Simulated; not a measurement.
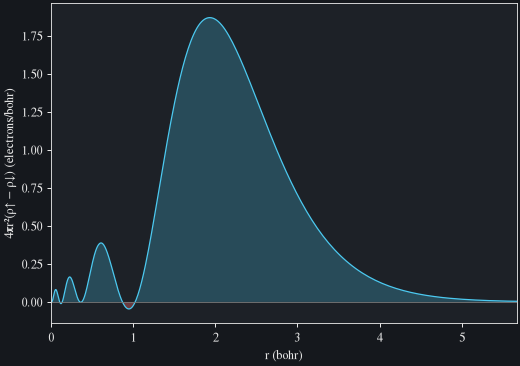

System: I²⁺ (Z = 53, 51 electrons), configuration [Kr] 4d10 5s2 5p3 (high spin). The calculation used the in-house radial solver at this level: scalar-relativistic Kohn-Sham, PBE, spin-polarised, spherical densities, point nucleus.

```
Z 53
configuration [Kr] 4d10 5s2 5p3 6s0 4f0 5d0 6p0
relativity scalar-relativistic
functional pbe,pbe
spin polarised
nucleus point
c 137.035999084
```

The run was one of a batch (task.json lists them), launched with:
```bash
python run_ks.py task.json out
```

The plot shows the radial spin density.

Q: Describe it and give its main numbers.

Answer: The curve integrates to 3 unpaired electrons, held by 5p (+3). Its largest value, 1.87 electrons/bohr, lies near r = 1.9 bohr. Regions of the opposite sign hold 0.0050 electrons in all, from the polarisation of filled shells.

Cost: the run behind this took 0.35 s (wall time) on one thread of Arm Neoverse N1. The host was shared with other jobs, which can slow a run.
